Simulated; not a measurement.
# Magnetic state of CrTe4Au from several starts, part 2 of 2

Aim: find out whether CrTe4Au carries moments, and which collinear order costs least.

Plane-wave spin-polarised DFT; first run at PBEsol with U = 3.5 eV on Cr d; each input names its own settings.

So far, largest site moment (μB): step 2 (start 1: ferro +) 3.51; step 3 (run 2 (antiferro q=(0,1/2,0) +−)) 3.52.

### 4. Start 3: antiferro q=(1/2,1/2,0) +−

Level of this step: PBEsol with U = 3.5 eV on Cr d; plane-wave spin-polarised DFT, collinear, default PAW files, self-consistent single point.

The density is converged from the given moments; the state reached depends on that start.

The shells start from the occupation matrices of the lowest run so far, in the hope that the orders share one orbital state.

This order needs a doubled cell of 12 atoms.

This run holds the same structure in another cell (a 5.608 → 11.216 Å, b 8.083 → 6.913 Å, α 90.0 → 90.9°, γ 90.0 → 35.8°).

Input file input.yaml:

```yaml
crystal:
  lattice:
    - [11.2157983468, 0.0, 0.0]
    - [5.6078991734, 4.04164281, 0.0]
    - [-0.1448778543, 0.0, 7.5716833563]
  atoms:
    - { symbol: Cr, position: [0.75, 0.5, 0.5], spin: 3.0 }
    - { symbol: Cr, position: [0.25, 0.5, 0.5], spin: -3.0 }
    - { symbol: Te, position: [0.142572345, 0.5, 0.16999537] }
    - { symbol: Te, position: [0.642572345, 0.5, 0.16999537] }
    - { symbol: Te, position: [0.351342635, 0.0, 0.61605974] }
    - { symbol: Te, position: [0.851342635, 0.0, 0.61605974] }
    - { symbol: Te, position: [0.857427655, 0.5, 0.83000463] }
    - { symbol: Te, position: [0.357427655, 0.5, 0.83000463] }
    - { symbol: Te, position: [0.148657365, 0.0, 0.38394026] }
    - { symbol: Te, position: [0.648657365, 0.0, 0.38394026] }
    - { symbol: Au, position: [0.0, 0.0, 0.0] }
    - { symbol: Au, position: [0.5, 0.0, 0.0] }
magnetization:
  spin_polarized: true
kpoints:
  mp_grid: { grid: [4, 8, 4] }
hamiltonian:
  xc: pbesol
  hubbard:
    occupation_matrices:
      a0_more:
        matrix:
          - [0.8128, 0.1367, 0.0, -0.0251, 0.0]
          - [0.1367, 0.8722, 0.0, 0.0278, 0.0]
          - [0.0, 0.0, 0.9404, 0.0, -0.0905]
          - [-0.0251, 0.0278, 0.0, 0.9818, 0.0]
          - [0.0, 0.0, -0.0905, 0.0, 0.7639]
      a0_less:
        matrix:
          - [0.1357, -0.0791, 0.0, 0.0171, 0.0]
          - [-0.0791, 0.1049, 0.0, -0.01, 0.0]
          - [0.0, 0.0, 0.0531, 0.0, 0.052]
          - [0.0171, -0.01, 0.0, 0.035, 0.0]
          - [0.0, 0.0, 0.052, 0.0, 0.1637]
    sites:
      - { site: 0, l: d, u_eff: 3.5, starting_ns: [{ spin: up, occupation_matrix: a0_more }, { spin: down, occupation_matrix: a0_less }] }
      - { site: 1, l: d, u_eff: 3.5, starting_ns: [{ spin: up, occupation_matrix: a0_less }, { spin: down, occupation_matrix: a0_more }] }
scf:
  occupations: { method: fermi_dirac, width: 0.05 }
  lower_state_search: "off"
checkpoint:
  write: ground.run
  compress: false
  write_wavefunctions: false
  write_every: 100000
```

On the command line:

```sh
$ dft run input.yaml --threads 4 --pin off --max-ram 15360MiB --backend cpu --events-out ev --progress --plain --runs-dir out
```

Numbers of over 12 decimals in the logs are rounded to 6 here.

The log of the run:

```text
[...]
Crystal: 12 atoms, lattice volume = 343.226 Å³
Basis set: ecut = 420 eV, 6745 PW (Γ)
Bands: 120, of which v1, the nominal top of the filled ones, is band 97 counted from 1 (96 counted from 0)
Symmetry: 4 space group operations
[...]
k-points: 46 of 128
[...]
Starting moments: Σ|m| = 6 μB on 2 of 12 sites
[...]
Free energy (F): -87921.977455 eV
[...]
Internal energy: -87921.961593 eV  (E = F + TS)
E sigma→0 (E₀):  -87921.969524 eV
Entropy (-TS):   -0.015861 eV (-1.322 meV/atom)
Fermi energy:    9.867057 eV
[...]
--- Specified on-site occupations, and those of the state reported ---
  electrons in the specified blocks: 9.7270 specified, 9.7287 found
[...]
Occupation matrices written to <dir>
[key lines of the parts left out:]
SCF converged after 17 iterations
Magnetization: 0.0000 μB (97.0000 up, 97.0000 down)
```

The job ended after 1.7 min (4 threads of Arm Neoverse V2, shared host; peak memory 3.3 GiB; 6.5 min of CPU time).

Site moment by atom:

| atom | site moment (μB) |
| --- | --- |
| Cr1 | 3.50 |
| Cr2 | -3.50 |
| Te3 | 0.08 |
| Te4 | -0.08 |
| Te5 | 0.00 |
| Te6 | 0.00 |
| Te7 | -0.08 |
| Te8 | 0.08 |
| Te9 | 0.00 |
| Te10 | 0.00 |
| Au11 | 0.00 |
| Au12 | 0.00 |

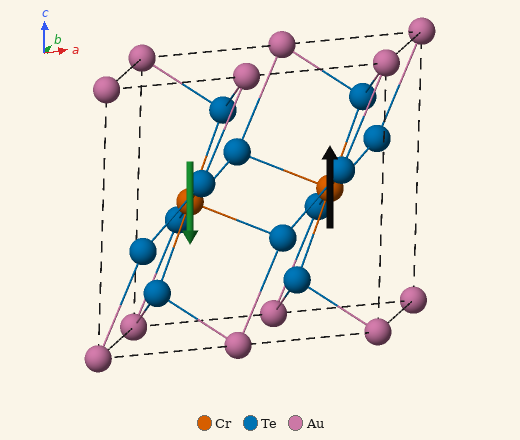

Site moment as arrows, the longest 3.50 μB. Up and down stand for the sign. Arrows give size and sign along the axis of quantisation, drawn up and down the page. The two directions have two colours. Bonds to atoms that aren't drawn are left out. Some periodic images of atoms are drawn too.

The run ends antiferromagnetic, with moments up to 3.50 μB, 3.95 meV an atom above the first run in free energy.

### 5. Run 4 (antiferro q=(1/2,0,0) +−)

To compare like with like, the orbital state of the lowest run so far is carried over.

The cell is doubled to 12 atoms to hold this order.

This run holds the same structure in another cell (b 6.913 → 4.042 Å, α 90.9 → 90.0°, γ 35.8 → 90.0°).

input.yaml, the sections that differ from step 4:

```yaml
crystal:
  lattice:
    - [11.2157983468, 0.0, 0.0]
    - [0.0, 4.04164281, 0.0]
    - [-0.1448778543, 0.0, 7.5716833563]
  atoms:
    - { symbol: Cr, position: [0.0, 0.5, 0.5], spin: 3.0 }
    - { symbol: Cr, position: [0.5, 0.5, 0.5], spin: -3.0 }
    - { symbol: Te, position: [0.392572345, 0.5, 0.16999537] }
    - { symbol: Te, position: [0.892572345, 0.5, 0.16999537] }
    - { symbol: Te, position: [0.351342635, 0.0, 0.61605974] }
    - { symbol: Te, position: [0.851342635, 0.0, 0.61605974] }
    - { symbol: Te, position: [0.107427655, 0.5, 0.83000463] }
    - { symbol: Te, position: [0.607427655, 0.5, 0.83000463] }
    - { symbol: Te, position: [0.148657365, 0.0, 0.38394026] }
    - { symbol: Te, position: [0.648657365, 0.0, 0.38394026] }
    - { symbol: Au, position: [0.0, 0.0, 0.0] }
    - { symbol: Au, position: [0.5, 0.0, 0.0] }
kpoints:
  mp_grid: { grid: [3, 8, 4] }
# magnetization, hamiltonian, scf, checkpoint: as in step 4
```

The log of the run:

```text
[...]
Crystal: 12 atoms, lattice volume = 343.226 Å³
Basis set: ecut = 420 eV, 6747 PW (Γ)
Bands: 120, of which v1, the nominal top of the filled ones, is band 97 counted from 1 (96 counted from 0)
Symmetry: 4 space group operations
[...]
k-points: 35 of 96
[...]
Starting moments: Σ|m| = 6 μB on 2 of 12 sites
[...]
Free energy (F): -87922.142615 eV
[...]
Internal energy: -87922.122190 eV  (E = F + TS)
E sigma→0 (E₀):  -87922.132402 eV
Entropy (-TS):   -0.020425 eV (-1.702 meV/atom)
Fermi energy:    9.902583 eV
[...]
--- Specified on-site occupations, and those of the state reported ---
  electrons in the specified blocks: 9.7270 specified, 9.7357 found
[...]
Occupation matrices written to <dir>
[key lines of the parts left out:]
SCF converged after 18 iterations
Magnetization: 0.0000 μB (97.0000 up, 97.0000 down)
```

Run time: 72 s. Hardware: 4 threads; peak memory 2.8 GiB.

The run ends antiferromagnetic, with moments up to 3.55 μB, 9.81 meV an atom below the first run in free energy.

### 6. Order 5, typed as antiferro q=(0,1/2,0) +−

An open shell under U can end in several orbital states, so this order is run again from the occupation matrices of the lowest run so far.

Input file input.yaml:

```yaml
crystal:
  lattice:
    - [5.6078991734, 0.0, 0.0]
    - [0.0, 8.08328562, 0.0]
    - [-0.1448778543, 0.0, 7.5716833563]
  atoms:
    - { symbol: Cr, position: [0.0, 0.25, 0.5], spin: 3.0 }
    - { symbol: Cr, position: [0.0, 0.75, 0.5], spin: -3.0 }
    - { symbol: Te, position: [0.78514469, 0.25, 0.16999537] }
    - { symbol: Te, position: [0.78514469, 0.75, 0.16999537] }
    - { symbol: Te, position: [0.70268527, 0.0, 0.61605974] }
    - { symbol: Te, position: [0.70268527, 0.5, 0.61605974] }
    - { symbol: Te, position: [0.21485531, 0.25, 0.83000463] }
    - { symbol: Te, position: [0.21485531, 0.75, 0.83000463] }
    - { symbol: Te, position: [0.29731473, 0.0, 0.38394026] }
    - { symbol: Te, position: [0.29731473, 0.5, 0.38394026] }
    - { symbol: Au, position: [0.0, 0.0, 0.0] }
    - { symbol: Au, position: [0.0, 0.5, 0.0] }
magnetization:
  spin_polarized: true
kpoints:
  mp_grid: { grid: [6, 4, 4] }
hamiltonian:
  xc: pbesol
  hubbard:
    occupation_matrices:
      a0_more:
        matrix:
          - [0.8266, 0.1313, 0.0, -0.0202, 0.0]
          - [0.1313, 0.8735, 0.0, 0.0235, 0.0]
          - [0.0, 0.0, 0.9415, 0.0, -0.0874]
          - [-0.0202, 0.0235, 0.0, 0.9801, 0.0]
          - [0.0, 0.0, -0.0874, 0.0, 0.767]
      a0_less:
        matrix:
          - [0.1277, -0.0736, 0.0, 0.019, 0.0]
          - [-0.0736, 0.0967, 0.0, -0.0075, 0.0]
          - [0.0, 0.0, 0.0541, 0.0, 0.053]
          - [0.019, -0.0075, 0.0, 0.0392, 0.0]
          - [0.0, 0.0, 0.053, 0.0, 0.1615]
    sites:
      - { site: 0, l: d, u_eff: 3.5, starting_ns: [{ spin: up, occupation_matrix: a0_more }, { spin: down, occupation_matrix: a0_less }] }
      - { site: 1, l: d, u_eff: 3.5, starting_ns: [{ spin: up, occupation_matrix: a0_less }, { spin: down, occupation_matrix: a0_more }] }
scf:
  occupations: { method: fermi_dirac, width: 0.05 }
  lower_state_search: "off"
checkpoint:
  write: ground.run
  compress: false
  write_wavefunctions: false
  write_every: 100000
```

The log of the run:

```text
[...]
Crystal: 12 atoms, lattice volume = 343.226 Å³
Basis set: ecut = 420 eV, 6751 PW (Γ)
Bands: 120, of which v1, the nominal top of the filled ones, is band 97 counted from 1 (96 counted from 0)
Symmetry: 4 space group operations
[...]
k-points: 42 of 96
[...]
Starting moments: Σ|m| = 6 μB on 2 of 12 sites
[...]
Free energy (F): -87922.040893 eV
[...]
Internal energy: -87922.023492 eV  (E = F + TS)
E sigma→0 (E₀):  -87922.032193 eV
Entropy (-TS):   -0.017401 eV (-1.450 meV/atom)
Fermi energy:    9.912057 eV
[...]
--- Specified on-site occupations, and those of the state reported ---
  electrons in the specified blocks: 9.7358 specified, 9.7271 found
[...]
Occupation matrices written to <dir>
[key lines of the parts left out:]
SCF converged after 17 iterations
Magnetization: 0.0000 μB (97.0000 up, 97.0000 down)
```

The job ended after 52 s (4 threads; peak memory 3.1 GiB).

The run ends antiferromagnetic, with moments up to 3.52 μB, 1.33 meV an atom below the first run in free energy.

It ends on the same state as the earlier run of this order.

### 7. Run 6 (ferro +)

The same order again, its shells started from the orbital state of the lowest run.

Input file input.yaml:

```yaml
crystal:
  lattice:
    - [5.6078991734, 0.0, 0.0]
    - [0.0, 4.04164281, 0.0]
    - [-0.1448778543, 0.0, 7.5716833563]
  atoms:
    - { symbol: Cr, position: [0.0, 0.5, 0.5], spin: 3.0 }
    - { symbol: Te, position: [0.78514469, 0.5, 0.16999537] }
    - { symbol: Te, position: [0.70268527, 0.0, 0.61605974] }
    - { symbol: Te, position: [0.21485531, 0.5, 0.83000463] }
    - { symbol: Te, position: [0.29731473, 0.0, 0.38394026] }
    - { symbol: Au, position: [0.0, 0.0, 0.0] }
magnetization:
  spin_polarized: true
kpoints:
  mp_grid: { grid: [6, 8, 4] }
hamiltonian:
  xc: pbesol
  hubbard:
    occupation_matrices:
      a0_more:
        matrix:
          - [0.8266, 0.1313, 0.0, -0.0202, 0.0]
          - [0.1313, 0.8735, 0.0, 0.0235, 0.0]
          - [0.0, 0.0, 0.9415, 0.0, -0.0874]
          - [-0.0202, 0.0235, 0.0, 0.9801, 0.0]
          - [0.0, 0.0, -0.0874, 0.0, 0.767]
      a0_less:
        matrix:
          - [0.1277, -0.0736, 0.0, 0.019, 0.0]
          - [-0.0736, 0.0967, 0.0, -0.0075, 0.0]
          - [0.0, 0.0, 0.0541, 0.0, 0.053]
          - [0.019, -0.0075, 0.0, 0.0392, 0.0]
          - [0.0, 0.0, 0.053, 0.0, 0.1615]
    sites:
      - { site: 0, l: d, u_eff: 3.5, starting_ns: [{ spin: up, occupation_matrix: a0_more }, { spin: down, occupation_matrix: a0_less }] }
scf:
  occupations: { method: fermi_dirac, width: 0.05 }
  lower_state_search: "off"
checkpoint:
  write: ground.run
  compress: false
  write_wavefunctions: false
  write_every: 100000
```

The log of the run:

```text
[...]
Crystal: 6 atoms, lattice volume = 171.613 Å³
Basis set: ecut = 420 eV, 3389 PW (Γ)
Bands: 60, of which v1, the nominal top of the filled ones, is band 49 counted from 1 (48 counted from 0)
Symmetry: 4 space group operations
[...]
k-points: 70 of 192
[...]
Starting moments: Σ|m| = 3 μB on 1 of 6 sites
[...]
Free energy (F): -43961.012453 eV
[...]
Internal energy: -43961.002006 eV  (E = F + TS)
E sigma→0 (E₀):  -43961.007229 eV
Entropy (-TS):   -0.010448 eV (-1.741 meV/atom)
Fermi energy:    9.844308 eV
[...]
--- Specified on-site occupations, and those of the state reported ---
  electrons in the specified blocks: 4.8679 specified, 4.8693 found
[...]
Occupation matrices written to <dir>
[key lines of the parts left out:]
SCF converged after 18 iterations
Magnetization: 3.0963 μB (50.0481 up, 46.9519 down)
```

Run time: 33 s. Hardware: 4 threads; peak memory 1.4 GiB.

The run ends ferromagnetic, with moments up to 3.51 μB.

It ends on the same state as the earlier run of this order.

### 8. Run 7 (antiferro q=(1/2,1/2,0) +−)

An open shell under U can end in several orbital states, so this order is run again from the occupation matrices of the lowest run so far.

Input file input.yaml:

```yaml
crystal:
  lattice:
    - [11.2157983468, 0.0, 0.0]
    - [5.6078991734, 4.04164281, 0.0]
    - [-0.1448778543, 0.0, 7.5716833563]
  atoms:
    - { symbol: Cr, position: [0.75, 0.5, 0.5], spin: 3.0 }
    - { symbol: Cr, position: [0.25, 0.5, 0.5], spin: -3.0 }
    - { symbol: Te, position: [0.142572345, 0.5, 0.16999537] }
    - { symbol: Te, position: [0.642572345, 0.5, 0.16999537] }
    - { symbol: Te, position: [0.351342635, 0.0, 0.61605974] }
    - { symbol: Te, position: [0.851342635, 0.0, 0.61605974] }
    - { symbol: Te, position: [0.857427655, 0.5, 0.83000463] }
    - { symbol: Te, position: [0.357427655, 0.5, 0.83000463] }
    - { symbol: Te, position: [0.148657365, 0.0, 0.38394026] }
    - { symbol: Te, position: [0.648657365, 0.0, 0.38394026] }
    - { symbol: Au, position: [0.0, 0.0, 0.0] }
    - { symbol: Au, position: [0.5, 0.0, 0.0] }
magnetization:
  spin_polarized: true
kpoints:
  mp_grid: { grid: [4, 8, 4] }
hamiltonian:
  xc: pbesol
  hubbard:
    occupation_matrices:
      a0_more:
        matrix:
          - [0.8266, 0.1313, 0.0, -0.0202, 0.0]
          - [0.1313, 0.8735, 0.0, 0.0235, 0.0]
          - [0.0, 0.0, 0.9415, 0.0, -0.0874]
          - [-0.0202, 0.0235, 0.0, 0.9801, 0.0]
          - [0.0, 0.0, -0.0874, 0.0, 0.767]
      a0_less:
        matrix:
          - [0.1277, -0.0736, 0.0, 0.019, 0.0]
          - [-0.0736, 0.0967, 0.0, -0.0075, 0.0]
          - [0.0, 0.0, 0.0541, 0.0, 0.053]
          - [0.019, -0.0075, 0.0, 0.0392, 0.0]
          - [0.0, 0.0, 0.053, 0.0, 0.1615]
    sites:
      - { site: 0, l: d, u_eff: 3.5, starting_ns: [{ spin: up, occupation_matrix: a0_more }, { spin: down, occupation_matrix: a0_less }] }
      - { site: 1, l: d, u_eff: 3.5, starting_ns: [{ spin: up, occupation_matrix: a0_less }, { spin: down, occupation_matrix: a0_more }] }
scf:
  occupations: { method: fermi_dirac, width: 0.05 }
  lower_state_search: "off"
checkpoint:
  write: ground.run
  compress: false
  write_wavefunctions: false
  write_every: 100000
```

The log of the run:

```text
[...]
Crystal: 12 atoms, lattice volume = 343.226 Å³
Basis set: ecut = 420 eV, 6745 PW (Γ)
Bands: 120, of which v1, the nominal top of the filled ones, is band 97 counted from 1 (96 counted from 0)
Symmetry: 4 space group operations
[...]
k-points: 46 of 128
[...]
Starting moments: Σ|m| = 6 μB on 2 of 12 sites
[...]
Free energy (F): -87921.977455 eV
[...]
Internal energy: -87921.961594 eV  (E = F + TS)
E sigma→0 (E₀):  -87921.969524 eV
Entropy (-TS):   -0.015861 eV (-1.322 meV/atom)
Fermi energy:    9.867063 eV
[...]
--- Specified on-site occupations, and those of the state reported ---
  electrons in the specified blocks: 9.7358 specified, 9.7287 found
[...]
Occupation matrices written to <dir>
[key lines of the parts left out:]
SCF converged after 18 iterations
Magnetization: -0.0000 μB (97.0000 up, 97.0000 down)
```

Wall time 1.9 min (4 threads); peak memory 3.3 GiB.

The run ends antiferromagnetic, with moments up to 3.50 μB, 3.95 meV an atom above the first run in free energy.

It ends on the same state as the earlier run of this order.

### 9. The states side by side

Lowest of the starts tried; no proof of the ground state. Ranking, by row:

| typed order | final state | order kept | energy over the lowest (meV an atom) | energy (meV a magnetic atom) | largest moment (μB) | net moment (μB a cell) | atoms |
| --- | --- | --- | --- | --- | --- | --- | --- |
| antiferro q=(1/2,0,0) +- | antiferromagnetic | yes | 0 | 0 | 3.554 | 0 | 12 |
| antiferro q=(0,1/2,0) +- | antiferromagnetic | yes | 8.477 | 50.86 | 3.517 | 0 | 12 |
| ferro + | ferromagnetic | yes | 9.809 | 58.85 | 3.508 | 3.096 | 6 |
| antiferro q=(1/2,1/2,0) +- | antiferromagnetic | yes | 13.76 | 82.58 | 3.5 | 0 | 12 |

### 10. Do the couplings give these energies?

Couplings from a run on the lowest state (constrained moments), the nearest shells, then any above a tenth of the largest J:

| pair | distance (Å) | mean J (meV) | range within the shell (meV) |
| --- | --- | --- | --- |
| Cr–Cr | 4.04 | 9.60 | 0 |
| Cr–Cr | 5.61 | -2.47 | 0 |
| Cr–Cr | 6.91 | -5.53 | 0 |
| Cr–Cr | 7.57 | 0.0929 | 0 |
| Cr–Cr | 8.08 | 0.569 | 0 |
| Cr–Cr | 8.58 | -0.747 | 0 |
| Cr–Cr | 9.34 | -1.32 | 0 |
| Cr–Cr | 9.51 | -0.214 | 0 |

With E = −Σ J e·e over ordered pairs, summed pair by pair out to 11.22 Å, the orders cost (meV a magnetic atom):

| typed order | self-consistent | from the couplings |
| --- | --- | --- |
| antiferro q=(1/2,0,0) +- | 0.0 | 0.0 |
| antiferro q=(0,1/2,0) +- | 50.9 | 46.3 |
| ferro + | 58.9 | 57.2 |
| antiferro q=(1/2,1/2,0) +- | 82.6 | 75.8 |

### 11. What came out

```yaml
lowest_state_found: antiferromagnetic (typed antiferro q=(1/2,0,0) +−)
largest_site_moment_in_that_state: 3.55 μB
net_moment_a_cell_in_that_state: 0 μB
next_state: antiferromagnetic, 50.9 meV a magnetic atom higher
```

In words: Of the runs that finished, the antiferromagnetic state from the start «antiferro q=(1/2,0,0) +−» lies lowest, with moments up to 3.55 μB, 51 meV a magnetic atom below the next, another antiferromagnetic state. The moments on Cr change by no more than 2 % between the orders, so they keep their size. A coupling run on the lowest state with moments reads a negative rotation (-2.8 meV a cell at q = (0.00, 0.00, 0.25) of its cell, a point of a coarse mesh), so another order, collinear or not, may lie lower; for orders in the ranking the self-consistent energies outweigh this reading. The couplings rank the orders as the self-consistent runs do; the largest miss is 6.79 meV, on an order at 82.6 meV.

**Limits.** The k meshes of the cells are not all equivalent, which blurs small differences. Only free energies at a smearing of 0.05 eV are compared; with states at the Fermi level the differences shift at zero width. Only 4 distinct collinear end states were compared; further patterns, canted and longer-period orders are not in the ranking. The cell is a computed entry of a database, at its computed volume; whether it is the phase that this substance takes at low temperature was not checked, so the results belong to this structure alone. The program's own search for lower states was off in the run that this rests on. This state has no gap, for one spin at least. Whether the real crystal is a metal was not checked: correlation or a distortion that this level or cell lacks can open a gap in such compounds, and a U can create order in a metal.

[Logs and program files are shortened in this print: banners, set-up blocks, solver, clock and traceback lines can be left out without a mark of their own.]

[Logs are printed without paths, hosts, clocks, repeated set-up lines and the standing remarks that a program may print on its own settings, such as how far it seeks lower states.]

[Hosts, paths, dates, database ids (printed as entryN), source tags and the programs' standing remarks are cut or masked in the printed files.]

[Where a cell is said to come from a database of computed structures, the database is the Materials Project.]
